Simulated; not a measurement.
# ZnS: properties at the relaxed cell

This session takes ZnS and sets out to see whether it has a gap, which orbitals make up the states near it and how charge is shared, get the carriers' masses and compare with the cell as listed.

Computed with an electronic-structure code (DFT PBE, scalar-relativistic, plane waves, PAW, unless a step's input says otherwise).

1 further run of the same task is left out (set aside as unsound or not needed).

## (1) The structure to begin with

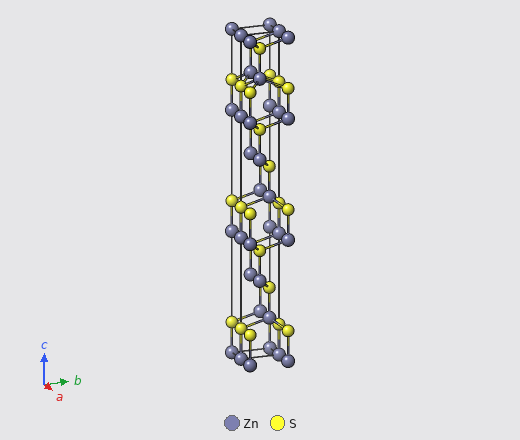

The starting structure, seen slightly off an axis (zinc blue, sulfur yellow). 2×1×1 cells are drawn. Atoms on the faces are drawn again on the opposite ones.

As a file:

```
CELL_PARAMETERS angstrom
3.84807 0.00000 0.00000
-1.92403 3.33252 0.00000
0.00000 0.00000 25.16413
ATOMIC_POSITIONS crystal
Zn 0.33333 0.66667 0.12516
Zn 0.00000 0.00000 0.00026
Zn 0.66667 0.33333 0.62483
Zn 0.66667 0.33333 0.87519
Zn 0.00000 0.00000 0.74991
Zn 0.33333 0.66667 0.49992
Zn 0.00000 0.00000 0.37500
Zn 0.66667 0.33333 0.25008
S 0.66667 0.33333 0.34376
S 0.66667 0.33333 0.71850
S 0.33333 0.66667 0.21884
S 0.00000 0.00000 0.84375
S 0.66667 0.33333 0.96900
S 0.00000 0.00000 0.09392
S 0.33333 0.66667 0.59360
S 0.00000 0.00000 0.46868
```

It goes back to an entry of the Materials Project, which need not be the stable form.

It is the result of an earlier relaxation at this level (volume 20.17 Å³/atom; gap on the mesh: 2.03 eV).

## (2) Static run: bands, density of states and charges

Contents of input.yaml:

```yaml
crystal:
  lattice:
    - [3.8480667387, 0.0, 0.0]
    - [-1.9240333694, 3.3325235512, 0.0]
    - [0.0, 0.0, 25.16412743]
  atoms:
    - { symbol: Zn, position: [0.3333333333, 0.6666666667, 0.1251575801] }
    - { symbol: Zn, position: [0.0, 0.0, 0.0002629988] }
    - { symbol: Zn, position: [0.6666666667, 0.3333333333, 0.6248324129] }
    - { symbol: Zn, position: [0.6666666667, 0.3333333333, 0.8751883806] }
    - { symbol: Zn, position: [0.0, 0.0, 0.7499146686] }
    - { symbol: Zn, position: [0.3333333333, 0.6666666667, 0.4999181653] }
    - { symbol: Zn, position: [0.0, 0.0, 0.3749978189] }
    - { symbol: Zn, position: [0.6666666667, 0.3333333333, 0.2500776401] }
    - { symbol: S, position: [0.6666666667, 0.3333333333, 0.3437595417] }
    - { symbol: S, position: [0.6666666667, 0.3333333333, 0.7185047828] }
    - { symbol: S, position: [0.3333333333, 0.6666666667, 0.2188391387] }
    - { symbol: S, position: [0.0, 0.0, 0.8437460603] }
    - { symbol: S, position: [0.6666666667, 0.3333333333, 0.9690014798] }
    - { symbol: S, position: [0.0, 0.0, 0.093920945] }
    - { symbol: S, position: [0.3333333333, 0.6666666667, 0.5935995606] }
    - { symbol: S, position: [0.0, 0.0, 0.468679826] }
basis:
  ecutwfc: 420
kpoints:
  mp_grid: { grid: [9, 9, 2] }
  band_path:
    path:
      - [[0.0, 0.0, 0.0], [0.5, 0.0, 0.0], [0.33333333, 0.33333333, 0.0], [0.0, 0.0, 0.0], [0.0, 0.0, 0.5], [0.5, 0.0, 0.5], [0.33333333, 0.33333333, 0.5], [0.0, 0.0, 0.5]]
      - [[0.5, 0.0, 0.5], [0.5, 0.0, 0.0]]
      - [[0.33333333, 0.33333333, 0.5], [0.33333333, 0.33333333, 0.0]]
    npoints: 10
hamiltonian:
  xc: pbe
scf:
  occupations: { method: gaussian, width: 0.02 }
  n_extra_bands: 40
output:
  forces: true
  stress: true
  eigenvalues: true
  populations: true
  dos: { projected: true, de: 0.02, nscf_kmesh: { grid: [14, 14, 3] } }
  bader: false
```

The run is started by

```sh
> dft run input.yaml --threads 8 --pin off --max-ram 22528MiB --backend cpu --events-out ev --progress --plain --runs-dir out
```

Log:

```text
Warning: RAYON_NUM_THREADS=8 ignored (pool sized by the plan → 8); use --threads N
scf.n_extra_bands = 40 over 72 filled bands (N_el = 144.0): the run solves 112 bands
Engine: dft, x86_64-unknown-linux-gnu
Pseudopotentials: kind: paw
Pseudopotential: Zn, paw, valence charge 12, recommended cutoff 420 eV (normal), Zn.paw
Pseudopotential: S, paw, valence charge 6, recommended cutoff 420 eV (normal), S.paw
Functional definition: PBE
  parameter kappa = 0.804
  parameter beta = 0.06672455060314922
  exchange = pbe_x(kappa = kappa, mu = beta*pi^2/3)
  correlation = pbe_c(beta = beta)
Crystal: 16 atoms, lattice volume = 322.699 Å³
Basis set: ecut = 420 eV, 6325 PW (Γ), exchange–correlation on 54×54×360 points (8 copies of the dense FFT grid, shifted against one another)
Bands: 112, of which v1, the nominal top of the filled ones, is band 72 counted from 1 (71 counted from 0)
Symmetry: 6 space group operations
Space group: P3m1 (ITA 156), of the structure as read, at distance tolerance 6.9e-5 Å
k-points: 24 of 162 (time reversal used)
Non-local potential: Zn, projectors of the file, l = 0: 2, l = 1: 2, l = 2: 3, l = 3: 1
Non-local potential: S, projectors of the file, l = 0: 2, l = 1: 2, l = 2: 2
PAW form: soft (Blöchl's): semilocal exchange-correlation on the pseudo side does not see the compensation charge
PAW one-centre angular grid: Zn, 590 points (default); XC on 64 Gauss nodes
PAW one-centre angular grid: S, 110 points (default); XC on 64 Gauss nodes
Initial density: superposition of atomic densities (neutral atoms: chi_scale 0, normalization atom), corrected by the library's trained network
Initial wavefunctions: pseudopotential atomic-orbital guess
Functional: x = pbe(κ = 0.804, μ = 0.2195149727645171), c = pbe(β = 0.06672455060314922)
SCF iter   1: F=—  HF=-33781.864692 eV  |F-HF|=—  |Δ(HF+E_count)|=         —  Δρ=6.73e-4  dr2=2.97e-3  ethr=1.77e-3  ⟨swp⟩=6.5  Hψ=12225  notcnv=0  defer=367
preconditioner: auto → Resta (q_TF=auto, 2.385 Å⁻¹)  ε∞=4.7  [insulator: Δε(μ)=2.022 eV  Ē_g=12.940 eV  σ=0.020 eV  W_gap=1.00  n_scr=84 (ndim 8)  ℏωp=24.8 eV  f_vac=0.034  D(μ)=0.00/eV (n_scr^D=0)  ε∞_Penn≈4.7]
SCF iter   2: F=—  HF=-33781.864090 eV  |F-HF|=—  |Δ(HF+E_count)|=   6.02e-4  Δρ=4.11e-4  dr2=6.48e-4  ethr=2.06e-6  ⟨swp⟩=2.2  Hψ=4208  notcnv=0  defer=705
SCF iter   3: F=—  HF=-33781.864364 eV  |F-HF|=—  |Δ(HF+E_count)|=   2.75e-4  Δρ=2.34e-4  dr2=9.26e-5  ethr=4.50e-7  ⟨swp⟩=2.0  Hψ=3580  notcnv=0  defer=705
SCF iter   4: F=—  HF=-33781.864350 eV  |F-HF|=—  |Δ(HF+E_count)|=   1.42e-5  Δρ=6.63e-5  dr2=1.18e-5  ethr=6.43e-8  ⟨swp⟩=2.0  Hψ=3442  notcnv=0  defer=705
SCF iter   5: F=—  HF=-33781.864101 eV  |F-HF|=—  |Δ(HF+E_count)|=   2.49e-4  Δρ=2.31e-5  dr2=2.62e-6  ethr=8.18e-9  ⟨swp⟩=2.2  Hψ=3395  notcnv=0  defer=705
SCF iter   6: F=—  HF=-33781.864103 eV  |F-HF|=—  |Δ(HF+E_count)|=   2.59e-6  Δρ=6.46e-6  dr2=1.65e-7  ethr=1.82e-9  ⟨swp⟩=2.0  Hψ=3632  notcnv=0  defer=705
SCF iter   7: F=-33781.864104 eV  HF=-33781.864104 eV  |F-HF|=1.38e-8  |Δ(HF+E_count)|=   3.54e-7  Δρ=3.29e-6  dr2=2.68e-8  ethr=6.94e-11  ⟨swp⟩=12.8  Hψ=15496  notcnv=0
SCF 1 converged in 7 iterations: F = -33781.864104 eV  dr2 = 2.68e-8
NSCF: frozen V_eff on 93 k-points
NSCF: frozen V_eff on 64 k-points
SCF converged after 7 iterations
Free energy (F): -33781.864104 eV
Harris-Foulkes:  -33781.864104 eV  (|F-HF|=1.38e-8)
Internal energy: -33781.864104 eV  (E = F + TS)
E sigma→0 (E₀):  -33781.864104 eV
Fermi energy:    6.521520 eV
--- Per-component energies (eV) ---
  E_band       = 10.415085
  E_kinetic    = 1902.399732
  E_local      = -16448.989193  (includes V_loc(G=0)·N_el)
  E_nonlocal   = 5143.384101
  E_hartree    = 6874.600986
  E_xc         = -1872.861405
  E_vxc        = -1113.284458  (∫ρ·V_xc dr)
  E_paw        = -19430.161531  (= ΣΔE_a)
  E_vpaw       = -3222.295740  (= ΣTr[D̂ρ^β])
  E_aug_tail   = -0.002839  (compensation charges beyond the density's cutoff)
  E_ewald      = -9950.233956
  E_smearing   = -0.000000  (= −TS)
  E_closure    = 0.000000  (closes the sum)
  Σ components = -33781.864104   (vs F -33781.864104, Δ=0.00e0)
--- Forces (eV/Å), atoms counted from 1 ---
  atom   1  Zn    -0.00000000     0.00000000    -0.00036315
  atom   2  Zn    -0.00000000     0.00000000    -0.00046067
  atom   3  Zn    -0.00000000    -0.00000000    -0.00061261
  atom   4  Zn     0.00000000    -0.00000000    -0.00054613
  atom   5  Zn    -0.00000000     0.00000000    -0.00075126
  atom   6  Zn    -0.00000000     0.00000000    -0.00036049
  atom   7  Zn    -0.00000000     0.00000000    -0.00036017
  atom   8  Zn    -0.00000000     0.00000000    -0.00037031
  atom   9  S      0.00000000     0.00000000     0.00037880
  atom  10  S      0.00000000     0.00000000     0.00081880
  atom  11  S      0.00000000     0.00000000     0.00038826
  atom  12  S     -0.00000000    -0.00000000     0.00073819
  atom  13  S      0.00000000     0.00000000     0.00034319
  atom  14  S      0.00000000     0.00000000     0.00032662
  atom  15  S      0.00000000     0.00000000     0.00048859
  atom  16  S      0.00000000     0.00000000     0.00034243
  max |Σ_I F_I| component: 9.57e-8 eV/Å
--- Stress (GPa, compression-positive) ---
        0.000632      -0.000000       0.000000
       -0.000000       0.000632      -0.000000
        0.000000      -0.000000      -0.003854
  P = ⅓ Tr σ = -0.0009 GPa (-0.009 kbar)
--- Band table (eV; the first three rows and the last of 24) ---
  k-point 0: bands = ["-7.4907", "-7.3801", "-7.3750", "-7.0844", "-7.0842", "-6.7558", "-6.7503", "-6.6010", "-0.7541", "-0.7484", "-0.7484", "-0.7469", "-0.7343", "-0.7310", "-0.7310", "-0.7161", "-0.7161", "-0.6964", "-0.6951", "-0.6866", "-0.6866", "-0.6838", "-0.6838", "-0.6557", "-0.6557", "-0.6512", "-0.6512", "-0.6367", "-0.6367", "-0.4821", "-0.4786", "-0.2903", "-0.2903", "-0.2813", "-0.2813", "-0.2765", "-0.2765", "-0.2721", "-0.2721", "-0.2674", "-0.2674", "-0.2568", "-0.2568", "-0.2530", "-0.2530", "-0.2305", "-0.2305", "-0.0790", "0.3522", "1.2349", "1.2403", "2.7195", "2.7196", "4.3849", "4.3980", "4.6661", "4.6661", "4.7746", "4.7746", "4.7777", "4.7777", "5.0566", "5.0566", "5.0567", "5.0567", "5.3637", "5.3637", "5.3695", "5.3695", "5.4877", "5.5073", "5.5073", "7.5356", "8.3505", "8.4030", "8.6675", "8.8120", "8.8474", "8.9311", "8.9422", "11.7497", "11.7904", "11.8528", "11.8528", "11.9432", "12.0332", "12.0332", "12.1085", "12.1085", "12.3399", "12.3431", "12.4134", "12.4134", "12.4200", "12.4200", "12.4619", "12.4619", "12.4946", "12.4946", "12.8626", "12.8626", "13.6567", "13.7157", "14.3810", "15.8962", "15.8962", "16.4263", "16.4263", "16.5378", "16.5378", "16.7239", "16.7239"]
  k-point 1: bands = ["-7.4665", "-7.4567", "-7.2481", "-7.2460", "-6.9115", "-6.9094", "-6.6470", "-6.6361", "-0.7541", "-0.7480", "-0.7480", "-0.7441", "-0.7333", "-0.7333", "-0.7331", "-0.7249", "-0.7095", "-0.7095", "-0.6995", "-0.6995", "-0.6683", "-0.6683", "-0.6665", "-0.6665", "-0.6474", "-0.6474", "-0.6371", "-0.6371", "-0.6203", "-0.6179", "-0.2902", "-0.2902", "-0.2813", "-0.2813", "-0.2771", "-0.2771", "-0.2720", "-0.2720", "-0.2684", "-0.2658", "-0.2639", "-0.2639", "-0.2617", "-0.2617", "-0.2509", "-0.2509", "-0.2306", "-0.2306", "0.6623", "0.6671", "1.9332", "1.9366", "3.5523", "3.5573", "4.6909", "4.6909", "4.6982", "4.6982", "4.9009", "4.9009", "4.9028", "4.9028", "5.1198", "5.1432", "5.2187", "5.2187", "5.2213", "5.2213", "5.4644", "5.4644", "5.4751", "5.4751", "7.8121", "7.8604", "8.6692", "8.7620", "8.7907", "8.8028", "8.9018", "8.9205", "11.8171", "11.8773", "11.8773", "11.8887", "11.8993", "11.9131", "11.9515", "11.9515", "12.2449", "12.2449", "12.2849", "12.2849", "12.4326", "12.4326", "12.4913", "12.4913", "12.5001", "12.5001", "12.8652", "12.8652", "12.9983", "13.0151", "14.1219", "14.2647", "15.8910", "15.8910", "16.4023", "16.4023", "16.5040", "16.5040", "16.7998", "16.7998"]
  k-point 2: bands = ["-7.4110", "-7.3039", "-7.2988", "-7.0196", "-7.0178", "-6.7045", "-6.6987", "-6.5570", "-0.7646", "-0.7491", "-0.7448", "-0.7323", "-0.7303", "-0.7222", "-0.7149", "-0.7053", "-0.7001", "-0.6980", "-0.6971", "-0.6725", "-0.6627", "-0.6590", "-0.6569", "-0.6512", "-0.6438", "-0.6364", "-0.6308", "-0.6266", "-0.6137", "-0.4807", "-0.4732", "-0.3014", "-0.2953", "-0.2915", "-0.2877", "-0.2859", "-0.2804", "-0.2791", "-0.2716", "-0.2672", "-0.2636", "-0.2551", "-0.2547", "-0.2463", "-0.2426", "-0.2276", "-0.2246", "-0.0533", "0.4703", "1.2938", "1.2990", "2.6799", "2.6916", "4.0195", "4.0872", "4.1194", "4.1593", "4.3348", "4.4343", "4.5028", "4.5131", "4.7191", "4.7288", "4.7422", "4.7481", "4.9999", "5.0787", "5.0850", "5.1041", "5.3592", "5.3760", "5.3869", "8.2071", "8.7853", "8.8899", "9.2278", "9.3760", "9.4129", "9.4519", "9.4658", "11.1956", "11.4166", "11.4727", "11.6585", "11.8447", "11.9254", "12.0638", "12.0880", "12.1486", "12.1795", "12.3349", "12.4566", "12.4631", "12.5203", "12.5400", "12.7162", "12.7559", "12.8653", "12.8765", "12.9717", "13.2312", "13.4638", "13.6122", "14.2878", "15.1194", "15.5485", "15.7246", "15.7947", "15.9123", "16.3910", "16.6799", "17.0405"]
  k-point 23: bands = ["-6.3869", "-6.3868", "-6.3837", "-6.3805", "-6.3771", "-6.3754", "-6.3647", "-6.3602", "-0.6737", "-0.6406", "-0.6376", "-0.6329", "-0.6244", "-0.6199", "-0.5979", "-0.5737", "-0.5647", "-0.5421", "-0.5304", "-0.5280", "-0.5216", "-0.5122", "-0.5099", "-0.4595", "-0.3634", "-0.3514", "-0.3343", "-0.3334", "-0.3305", "-0.3270", "-0.3219", "-0.3174", "-0.2918", "-0.2873", "-0.2799", "-0.2767", "-0.2711", "-0.2658", "-0.2611", "-0.2601", "-0.0209", "-0.0119", "0.0007", "0.0031", "0.0067", "0.0157", "0.0385", "0.0407", "0.9039", "0.9090", "0.9481", "0.9858", "0.9871", "0.9908", "1.1479", "1.1484", "2.0804", "2.4939", "2.5434", "2.5457", "2.6620", "2.6640", "2.7317", "3.1750", "3.6153", "3.6160", "3.8087", "3.8100", "3.8253", "3.9494", "4.0966", "4.0989", "9.9407", "9.9422", "10.0573", "10.1239", "10.5127", "10.5207", "10.6825", "10.6945", "11.0242", "11.5246", "11.7220", "11.7225", "11.9038", "11.9042", "11.9904", "12.6633", "12.8578", "12.8594", "13.4188", "13.4530", "13.4558", "13.7048", "13.7048", "13.9618", "14.6151", "14.6600", "14.6626", "14.8242", "14.8272", "14.9128", "15.3042", "15.5198", "15.5976", "15.6127", "15.9675", "15.9709", "16.0031", "16.0158", "16.0235", "16.3551"]
--- Löwdin populations: 16 sites ---
  site symbol       q [e]
     0     Zn     10.7277
     1     Zn     10.7258
     2     Zn     10.7275
     3     Zn     10.7256
     4     Zn     10.7274
     5     Zn     10.7277
     6     Zn     10.7277
     7     Zn     10.7277
     8      S      7.0783
     9      S      7.0798
    10      S      7.0783
    11      S      7.0821
    12      S      7.0796
    13      S      7.0777
    14      S      7.0781
    15      S      7.0783
  spilling = 0.010767 (of n_electrons = 144.000000)
```

It took 61 s on 8 threads of Intel Xeon 6975P-C (Granite Rapids), shared host; peak memory 3.2 GiB.

Site by site:

| atom | Löwdin electrons |
| --- | --- |
| Zn1 | 10.73 |
| Zn2 | 10.73 |
| Zn3 | 10.73 |
| Zn4 | 10.73 |
| Zn5 | 10.73 |
| Zn6 | 10.73 |
| Zn7 | 10.73 |
| Zn8 | 10.73 |
| S9 | 7.08 |
| S10 | 7.08 |
| S11 | 7.08 |
| S12 | 7.08 |
| S13 | 7.08 |
| S14 | 7.08 |
| S15 | 7.08 |
| S16 | 7.08 |

The Löwdin counts miss 1.55 of the 144 electrons, which the atomic orbitals do not span, so they are no charges.

From bands.tsv, the levels nearest the gap at the path's corners, in eV from the valence-band top:

| point | band 69 | band 70 | band 71 | band 72 | band 73 | band 74 | band 75 | band 76 |
| --- | --- | --- | --- | --- | --- | --- | --- | --- |
| Γ | -0.14 | -0.02 | 0.00 | 0.00 | 2.03 | 2.84 | 2.90 | 3.16 |
| M | -1.06 | -1.06 | -0.98 | -0.84 | 3.37 | 3.49 | 3.57 | 3.63 |
| K | -1.59 | -1.53 | -1.46 | -1.46 | 4.41 | 4.59 | 4.60 | 4.64 |
| Γ | -0.14 | -0.02 | 0.00 | 0.00 | 2.03 | 2.84 | 2.90 | 3.16 |
| A | -0.04 | -0.04 | -0.03 | -0.03 | 2.30 | 2.35 | 3.16 | 3.25 |
| L | -1.27 | -0.94 | -0.90 | -0.89 | 3.29 | 3.42 | 3.70 | 3.77 |
| H | -1.68 | -1.56 | -1.41 | -1.41 | 4.43 | 4.43 | 4.55 | 4.62 |
| A | -0.04 | -0.04 | -0.03 | -0.03 | 2.30 | 2.35 | 3.16 | 3.25 |
| L | -1.27 | -0.94 | -0.90 | -0.89 | 3.29 | 3.42 | 3.70 | 3.77 |
| M | -1.06 | -1.06 | -0.98 | -0.84 | 3.37 | 3.49 | 3.57 | 3.63 |
| H | -1.68 | -1.56 | -1.41 | -1.41 | 4.43 | 4.43 | 4.55 | 4.62 |
| K | -1.59 | -1.53 | -1.46 | -1.46 | 4.41 | 4.59 | 4.60 | 4.64 |

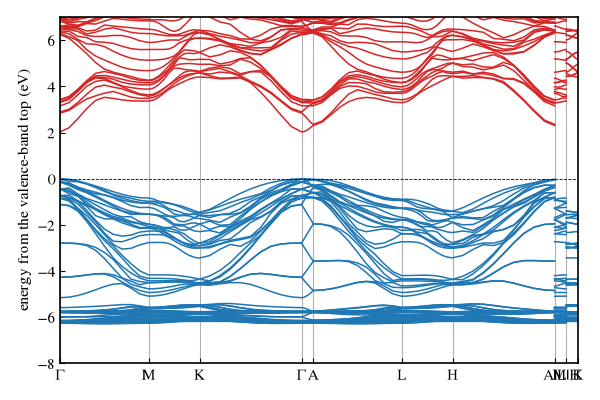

Bands along the path; filled bands blue, empty bands red. Deeper bands lie below the window drawn.

Counts of states by energy window (eV from the valence-band top), total and by projection:

| from | to | total | Zn 4s | Zn 3d | S 3p |
| --- | --- | --- | --- | --- | --- |
| -6 | -5 | 44.45 | 0.41 | 42.56 | 1.13 |
| -5 | -4 | 9.70 | 2.30 | 1.44 | 5.55 |
| -4 | -3 | 4.32 | 0.63 | 0.75 | 2.53 |
| -3 | -2 | 11.35 | 0.37 | 1.01 | 9.36 |
| -2 | -1 | 15.26 | 0.19 | 1.20 | 13.20 |
| -1 | 0 | 7.23 | 0.03 | 0.62 | 6.35 |
| 0 | 1 | 0.00 | 0.00 | 0.00 | 0.00 |
| 1 | 2 | 0.00 | 0.00 | 0.00 | 0.00 |
| 2 | 3 | 0.20 | 0.11 | 0.00 | 0.03 |
| 3 | 4 | 4.10 | 1.67 | 0.01 | 0.68 |
| 4 | 5 | 11.89 | 4.03 | 0.04 | 2.19 |
| 5 | 6 | 8.16 | 1.60 | 0.02 | 1.10 |
| 6 | 7 | 10.42 | 0.73 | 0.02 | 0.62 |
| 7 | 8 | 12.48 | 0.37 | 0.02 | 0.42 |

Below -6 eV lie 52 or so more states.

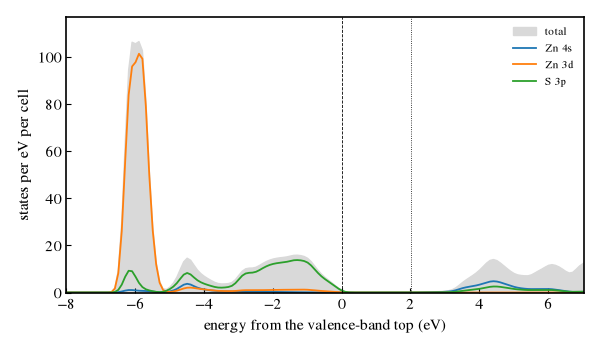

Total and projected density of states, smoothed over about 0.40 eV. The dotted line marks the lowest empty level found on the path.

(Part 1 of 2 ends here.)
